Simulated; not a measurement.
# Run report: CH2AlCl, single-point calculation

- system: CH2AlCl
- method: RKS B97M-V/def2-TZVPP

The geometry comes from this level: PBE0-D4/def2-TZVP.

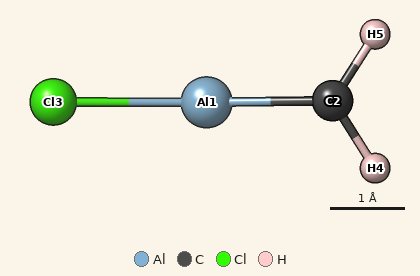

The structure as given in the input (ball-and-stick view, seen on its broad side; atoms are numbered from 1 in the order of the input). Sticks mark near contacts. Bond lengths as drawn: Al–C 1.81 Å, Al–Cl 2.08 Å and C–H 1.09 Å.

## Input
```yaml
crystal:
  periodic: [false, false, false]
  atoms:
    - {symbol: Al, position_ang: [-1.275517, -0.247026, -0.713627]}
    - {symbol: C, position_ang: [-0.631253, -1.905598, -0.386662]}
    - {symbol: Cl, position_ang: [-1.440187, 1.560374, -1.727862]}
    - {symbol: H, position_ang: [-0.046375, -2.015660, 0.527613]}
    - {symbol: H, position_ang: [-1.337993, -2.724915, -0.525759]}
basis:
  gaussian: {orbitals: def2-TZVPP}
hamiltonian: {xc: {name: B97M-V}}
```

Hardware: 4 threads of Intel Xeon @ 2.50GHz, 180 GiB of memory available, shared host.

Run as:
```bash
dft run in.yaml --threads 4 --pin off --events-out ev --progress --plain --max-ram 9574MiB
```

## Log
```
Functional definition: B97M-V
  name "B97M-V"
  cite "Mardirossian & Head-Gordon, J. Chem. Phys. 142, 074111 (2015) doi:10.1063/1.4907719"
  cite "Becke, J. Chem. Phys. 107, 8554 (1997) doi:10.1063/1.475007"
  cite "Vydrov & Van Voorhis, J. Chem. Phys. 133, 244103 (2010) doi:10.1063/1.3521275"
  # Of w^i u^j: cxij and so on, Table III.
  parameter cx00 = 1.000
  parameter cx01 = 1.308
  parameter cx02 = 1.901
  parameter cx10 = 0.416
  parameter cx11 = 3.070
  parameter css00 = 1.000
  parameter css02 = -1.855
  parameter css10 = -5.668
  parameter css32 = -20.497
  parameter css42 = -20.364
  parameter cos00 = 1.000
  parameter cos01 = 1.573
  parameter cos03 = -6.298
  parameter cos10 = 2.535
  parameter cos32 = -6.427
  parameter b = 6.0
  parameter c = 0.01
  gx(w, u) = cx00 + cx01*u + cx02*u^2 + (cx10 + cx11*u)*w
  gss(w, u) = css00 + css02*u^2 + css10*w + (css32*w^3 + css42*w^4)*u^2
  gos(w, u) = cos00 + cos01*u + cos03*u^3 + cos10*w + cos32*w^3*u^2
  exchange = spin_sum(e_x_unif_s*gx(b97_w, b97_u_x))
  correlation = spin_sum(e_c_pw_mod_same_spin*gss(b97_w, b97_u_same))
      + integral(e_c_pw_mod_opposite_spin*gos(b97_w_opposite, b97_u_opposite)) + vv10(b, c)
861 factors; their error is unknown
mean field evaluation 1: about -20171.1861 eV, gradient 7.0e1 eV
mean field evaluation 2: about -20095.5983 eV, gradient 1.3e2 eV
mean field evaluation 4: about -20183.8074 eV, gradient 1.9e1 eV
mean field evaluation 8: about -20184.9251 eV, gradient 9.1e-2 eV
mean field evaluation 16: about -20184.9117 eV, gradient 5.4e-5 eV
mean field -20184.91167475 eV, -741.7818222225 hartree, gradient 5.4e-5 eV, S^2 0.000000; 0 other end points of the search recorded, 0 dependent functions left out
reference -20184.91172704 eV, -741.7818241443 hartree; 19, 19 occupied and 124, 124 virtual orbitals, 861 factors
Total energy: -20184.91172704 eV, -741.7818241443 hartree
```

## Results in brief

```tsv
quantity	value
outcome	converged
total energy	−20184.9117 eV
SCF solution under orbital rotations	stable
wall time	3 s (CPU time 10 s)
peak memory	0.47 GiB
```
